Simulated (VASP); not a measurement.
# Magnetic order in a calculation of KCeS₂

KCeS₂ in the trigonal space group R3̄m. Collinear spins, PBEsol+U in VASP. Arrows show the moments; their direction in space is only a way to draw them. Other atoms are drawn small. Thin lines mark a cell that repeats in the calculation.

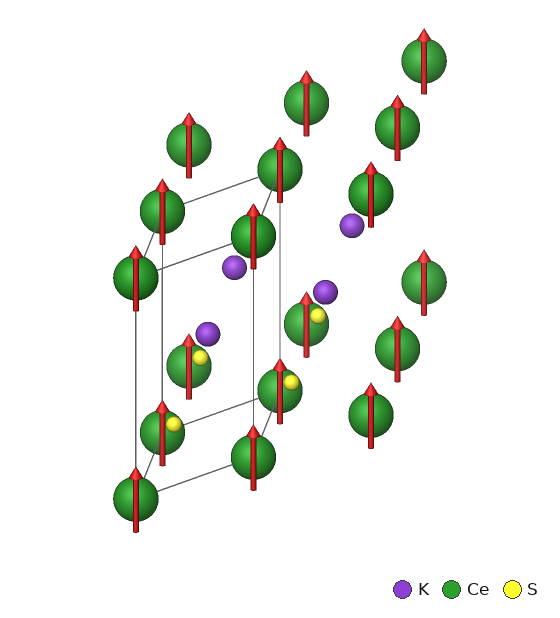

The Ce atoms carry 0.99 μB each, as VASP attributes them to the atoms. The cell that ran holds one such atom, so the moments of all Ce atoms are parallel by construction. One run doesn't tell whether another order has a lower energy.

The run (VASP, SCF, PBEsol+U, spin-polarised, KCeS2, 4 atoms, k-mesh 6×6×6, cutoff 350 eV) took 2.2 min on 4 MPI ranks of AMD EPYC 7R13 (Zen 3), shared host.
